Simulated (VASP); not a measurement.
# The band structure of RuSe₂, by element

RuSe₂, cubic, space group Pa3̄ (No. 205), with a = 5.934 Å. Computed with PBEsol in VASP (8 × 8 × 8 k-points). The size of the dots shows how much of each state lies on each element, as shares of the weight projected on atoms.

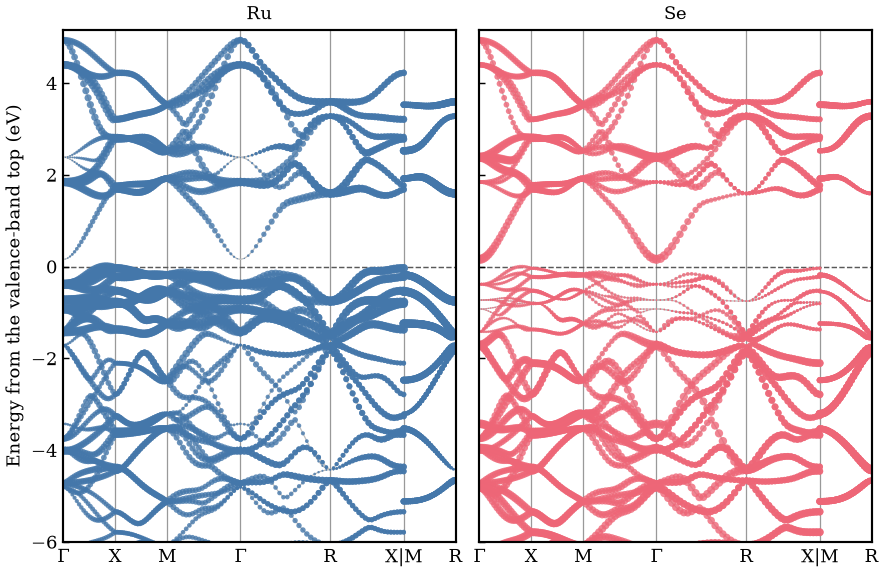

At the valence-band top, between X and Γ (about 17 % of the way from X), 85 % of the weight lies on Ru and 15 % on Se. At the conduction-band bottom, at Γ, nearly all of the weight lies on Se. Along this path the valence-band top lies between X and Γ (about 17 % of the way from X) and the conduction-band bottom at Γ. The gap between them is 0.16 eV and indirect; the smallest vertical gap is 0.54 eV, at Γ. PBEsol as a rule gives too small a gap, so the measured one is probably larger. The run leaves out spin–orbit coupling, which splits some of these bands by up to a few tenths of an eV.

Cost of the run (VASP, SCF and bands, PBEsol, RuSe2, 12 atoms, k-mesh 8×8×8, cutoff 400 eV): 4.5 min of wall time on 8 MPI ranks of Intel Xeon Platinum 8488C (Sapphire Rapids), shared host.
